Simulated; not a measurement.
**Run report: RbScS₂ (charge −0.2), single-point calculation**

- system: RbScS₂ (R-3m, 4 atoms in the cell, total charge −0.2)
- method: DFT r2SCAN, scalar-relativistic, plane waves, PAW, no spin polarisation

The structure derives from an entry of the Crystallography Open Database. Figures and captions count atoms from 1; the log counts them from 0 in places.

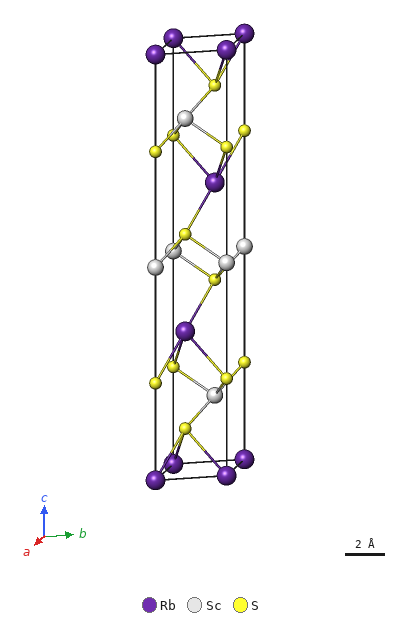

**Figure 1.** The input geometry (ball-and-stick view of the cell 3 times as large as that of the calculation, set on its symmetry axes, seen slightly off an axis). An atom can appear more than once, as a periodic image. Near neighbours in the periodic cell (some may lie outside the picture): Rb has 6 S at 3.25 Å; Sc has 6 S at 2.61 Å; S has 3 Rb at 3.25 Å and 3 Sc at 2.61 Å.

## Input
```yaml
crystal:
  lattice:
    - [-1.91495, 3.316790694, 0.0]
    - [-3.8299, 0.0, 0.0]
    - [-1.91495, 1.105596898, 7.552]
  atoms:
    - { symbol: Rb, position: [0.0, 0.0, 0.0] }
    - { symbol: Sc, position: [0.5, 0.5, 0.5] }
    - { symbol: S, position: [0.77189, 0.77189, 0.68433] }
    - { symbol: S, position: [0.22811, 0.22811, 0.31567] }
total_charge: -0.2
basis:
  ecutwfc: 500
  fft_grid_basis: typed
kpoints:
  mp_grid: { grid: [9, 9, 8] }
hamiltonian:
  xc: r2scan
  pseudopotentials: { kind: paw }
scf:
  occupations: { method: gaussian, width: 0.05 }
output:
  forces: true
  stress: true
  eigenvalues: true
  bader: true
  write_density: true
  volumetric_format: npy
```

Run as:
```bash
dft run input.yaml --threads 1 --pin off --max-ram 2560MiB --backend cpu --events-out ev --progress --plain --runs-dir out
```

## Output
```
Warning: crystal.symmetry: narrowed to the stabiliser of the k-point mesh — unitary ops 12 → 4; excluded 8 operations that carry a point of the 9×9×8 mesh (shift [0, 0, 0]) off the mesh (the run samples exactly the mesh kpoints.mp_grid names, as under crystal.symmetry.detect: false, and its converged state has the mesh's symmetry, not the crystal's; ε∞, the Born charges and the force constants of a linear response (`dielectric:` by the response, `phonons.method: dfpt`) are averaged over those of the crystal's operations that the state keeps within a tolerance, where `mesh_tensors`, `unaveraged_element` or `gamma_mean_max_change_ev_ang2` stands beside them; a row that `dielectric.field_direction` solves alone is averaged likewise, with nothing beside; a Γ-centred mesh of equal divisions is mapped onto itself by every operation and keeps the whole group, as does a half-shifted one under kpoints.further_shifts: images)
Engine: dft, aarch64-unknown-linux-gnu
Pseudopotentials: kind: paw
Pseudopotential: Rb, paw, valence charge 9, recommended cutoff 500 eV (meta_gga), Rb.paw
Pseudopotential: Sc, paw, valence charge 11, recommended cutoff 500 eV (meta_gga), Sc.paw
Pseudopotential: S, paw, valence charge 6, recommended cutoff 500 eV (meta_gga), S.paw
Functional definition: r2SCAN
  parameter k0 = 0.174
  parameter k1 = 0.065
  parameter a1 = 4.9479
  exchange = r2scan_x(k0 = k0, k1 = k1, a1 = a1)
  correlation = r2scan_c
Crystal: 4 atoms, lattice volume = 95.933 Å³
Basis set: ecut = 500 eV, 2391 PW (Γ), exchange–correlation on 120×120×240 points (64 copies of the dense FFT grid, shifted against one another)
Bands: 21, of which v1, the nominal top of the filled ones, is band 16 counted from 1 (15 counted from 0)
Symmetry: 4 space group operations
k-points: 185 of 648
Non-local potential: Rb, projectors of the file, l = 0: 3, l = 1: 2, l = 2: 2
Non-local potential: Sc, projectors of the file, l = 0: 3, l = 1: 2, l = 2: 3, l = 3: 1
Non-local potential: S, projectors of the file, l = 0: 2, l = 1: 2, l = 2: 2
PAW form: soft (Blöchl's): semilocal exchange-correlation on the pseudo side does not see the compensation charge
PAW frozen core: Rb, regenerated for the run's functional (the file was generated under x = pbe(κ = 0.804, μ = 0.2195149727645171), c = pbe(β = 0.06672455060314922))
PAW frozen core: Sc, regenerated for the run's functional (the file was generated under x = pbe(κ = 0.804, μ = 0.2195149727645171), c = pbe(β = 0.06672455060314922))
PAW frozen core: S, regenerated for the run's functional (the file was generated under x = pbe(κ = 0.804, μ = 0.2195149727645171), c = pbe(β = 0.06672455060314922))
PAW one-centre angular grid: Rb, 302 points (default); XC on 160 Gauss nodes
PAW one-centre angular grid: Sc, 590 points (default); XC on 160 Gauss nodes
PAW one-centre angular grid: S, 302 points (default); XC on 160 Gauss nodes
Initial density: superposition of atomic densities (neutral atoms scaled as one to the charged cell's electrons: chi_scale 0, normalization atom), corrected by the library's trained network
Initial wavefunctions: pseudopotential atomic-orbital guess
Functional: x = r2scan, c = r2scan; τ floored in thin density (d = 2e-4 eV/Å³)
SCF iter   1: F=—  HF=-7236.498747 eV  |F-HF|=—  |Δ(HF+E_count)|=         —  Δρ=1.27e-2  dr2=2.63e-1  dr2_τ=1.99e-2  ethr=1.77e-3  ⟨swp⟩=6.2  Hψ=21397  notcnv=0
preconditioner: auto → LDOS  [metal: Δε(μ)=0.025 eV  Ē_g=10.425 eV  σ=0.050 eV  W_gap=0.26  n_scr=22 (ndim 8)  ℏωp=17.9 eV  f_vac=0.015  D(μ)=0.94/eV (n_scr^D=2)  β→1.0]
SCF iter   2: F=—  HF=-7236.505276 eV  |F-HF|=—  |Δ(HF+E_count)|=   6.53e-3  Δρ=5.29e-3  dr2=2.62e-2  dr2_τ=5.11e-3  ethr=8.16e-4  ⟨swp⟩=3.0  Hψ=9670  notcnv=0  defer=129
SCF iter   3: F=—  HF=-7236.501962 eV  |F-HF|=—  |Δ(HF+E_count)|=   3.31e-3  Δρ=1.46e-3  dr2=6.17e-3  dr2_τ=1.21e-4  ethr=8.15e-5  ⟨swp⟩=2.2  Hψ=6692  notcnv=0  defer=129
SCF iter   4: F=—  HF=-7236.501095 eV  |F-HF|=—  |Δ(HF+E_count)|=   8.67e-4  Δρ=6.12e-4  dr2=3.86e-4  dr2_τ=1.94e-5  ethr=1.92e-5  ⟨swp⟩=2.0  Hψ=4896  notcnv=0  defer=129
SCF iter   5: F=—  HF=-7236.500988 eV  |F-HF|=—  |Δ(HF+E_count)|=   1.07e-4  Δρ=1.16e-4  dr2=1.25e-5  dr2_τ=5.87e-7  ethr=1.20e-6  ⟨swp⟩=2.0  Hψ=6654  notcnv=0  defer=129
SCF iter   6: F=—  HF=-7236.500991 eV  |F-HF|=—  |Δ(HF+E_count)|=   2.88e-6  Δρ=4.76e-5  dr2=3.79e-6  dr2_τ=2.40e-7  ethr=3.89e-8  ⟨swp⟩=2.0  Hψ=6421  notcnv=0  defer=129
SCF iter   7: F=-7236.500990 eV  HF=-7236.500990 eV  |F-HF|=4.33e-8  |Δ(HF+E_count)|=   9.93e-7  Δρ=7.57e-6  dr2=4.76e-8  dr2_τ=2.63e-9  ethr=3.11e-10  ⟨swp⟩=8.7  Hψ=21918  notcnv=0
SCF 1 converged in 7 iterations: F = -7236.500990 eV  dr2 = 4.76e-8
  greatest PAW one-centre occupation: 0.998 electrons in one spin orbital (limit 2), on the Sc atom at site 1 (counted from 0), in its partial waves of l = 0
SCF converged after 7 iterations
Free energy (F): -7236.500990 eV
Harris-Foulkes:  -7236.500990 eV  (|F-HF|=4.33e-8)
Internal energy: -7236.499514 eV  (E = F + TS)
E sigma→0 (E₀):  -7236.500252 eV
Entropy (-TS):   -0.001476 eV (-0.369 meV/atom)
Fermi energy:    8.721725 eV
--- Per-component energies (eV) ---
  E_band       = -258.880819
  E_kinetic    = 674.158257
  E_local      = -1774.279056  (includes V_loc(G=0)·N_el)
  E_nonlocal   = 308.100665
  E_hartree    = 581.971422
  E_xc         = -414.346082
  E_vxc        = -489.321163  (∫ρ·V_xc dr)
  E_paw        = -4817.087310  (= ΣΔE_a)
  E_vpaw       = -167.838403  (= ΣTr[D̂ρ^β])
  E_aug_tail   = 0.000006  (compensation charges beyond the density's cutoff)
  E_vtau       = 26.350284  (kinetic-family band-sum trace: ∫τ·v_τ [+ j·A + Jᵃ·Aᵃ] dr)
  E_ewald      = -1794.412462
  E_core_change = -0.604953  (= ΣΔE_core)
  E_smearing   = -0.001476  (= −TS)
  E_closure    = -0.000000  (closes the sum)
  E_deformation_potential = -2.833583  (in the stress; not in F)
  Σ components = -7236.500990   (vs F -7236.500990, Δ=0.00e0)
--- Forces (eV/Å), atoms counted from 1 ---
  atom   1  Rb     0.00000000     0.00000000     0.00000000
  atom   2  Sc     0.00000000     0.00000000    -0.00000000
  atom   3  S      0.00006766    -0.00003906     0.21689732
  atom   4  S     -0.00006766     0.00003906    -0.21689732
  max |Σ_I F_I| component: 0.00e0 eV/Å
--- Stress (GPa, compression-positive) ---
       -0.241004       0.000290       0.000423
        0.000290      -0.240668      -0.000244
        0.000423      -0.000244      -0.683284
  P = ⅓ Tr σ = -0.3883 GPa (-3.883 kbar)
--- Band table (eV; the first three rows and the last of 185) ---
  k-point 0: bands = ["-44.4770", "-22.1092", "-22.0649", "-22.0649", "-21.1290", "-6.2060", "-5.8914", "-4.3637", "-4.3636", "-3.8734", "2.8351", "4.5002", "4.5003", "5.8653", "6.2356", "6.2356", "9.2565", "9.2624", "9.2624", "10.3532", "11.1184"]
  k-point 1: bands = ["-44.4770", "-22.1093", "-22.0649", "-22.0649", "-21.1290", "-6.2918", "-5.7719", "-4.3637", "-4.3637", "-3.9176", "2.8984", "4.5054", "4.5054", "5.7441", "6.2224", "6.2225", "9.2655", "9.2655", "9.3419", "10.3620", "11.1587"]
  k-point 2: bands = ["-44.4770", "-22.1093", "-22.0649", "-22.0649", "-21.1289", "-6.4124", "-5.5598", "-4.3637", "-4.3637", "-4.0343", "3.0679", "4.5182", "4.5182", "5.4507", "6.1907", "6.1907", "9.2730", "9.2730", "9.5298", "10.3715", "11.2606"]
  k-point 184: bands = ["-44.4713", "-22.1452", "-22.0904", "-22.0893", "-21.0302", "-5.7851", "-5.2700", "-4.7749", "-4.5912", "-4.3692", "2.8878", "3.3077", "4.5629", "4.6204", "4.8333", "4.9192", "9.0236", "10.2169", "10.2707", "10.8333", "11.3272"]
--- Bader charges: 4 sites ---
  site symbol  charge [e]  shift [e]
     0     Rb      0.7652     0.0000
     1     Sc      1.8349     0.0005
     2      S     -1.4001     0.0003
     3      S     -1.4001     0.0003
  estimated error of the sums over rays = 3.5e-4 e
```

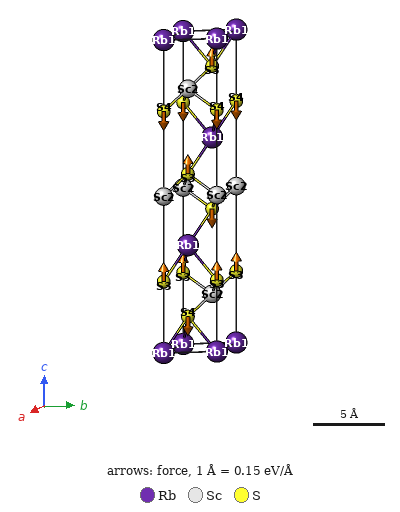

**Figure 2.** Forces on the atoms as orange arrows (ball-and-stick view of the cell 3 times as large as that of the calculation, set on its symmetry axes, seen slightly off an axis; atoms are numbered from 1 in the order of the input). The largest act on S3, S4 (0.22 eV/Å). The geometry is not a stationary point of this energy.

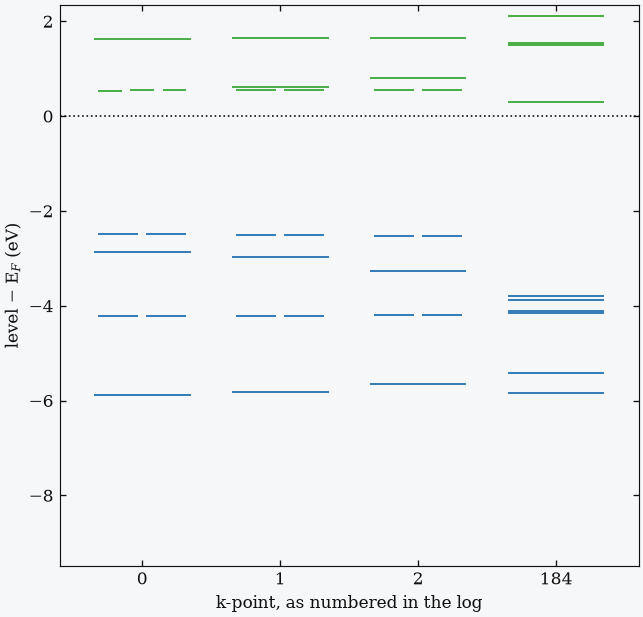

**Figure 3.** Kohn–Sham levels near the Fermi level (dotted) at the few k-points that the log prints; levels within 0.02 eV of each other stand side by side. The system is metallic on the full mesh.

## Key numbers

```tsv
quantity	value
outcome	converged
space group (tolerance 0.01 Å)	R-3m (166)
electrons treated	32.200
free energy	−7236.5010 eV
Fermi energy	8.722 eV
gap on the k-point mesh	none (metallic)
pressure	−0.39 GPa
largest force (length of the vector)	0.217 eV/Å
hardware	1 thread of Arm Neoverse N1, 98 GiB of memory available, shared host
wall time	2.2 min
peak memory	0.84 GiB
```

## Notes

The program warns: the k-point mesh lowers the symmetry that the run can use. The cell is charged and computed with a neutralising background, so its energy and pressure depend on the cell and aren't those of a real crystal.
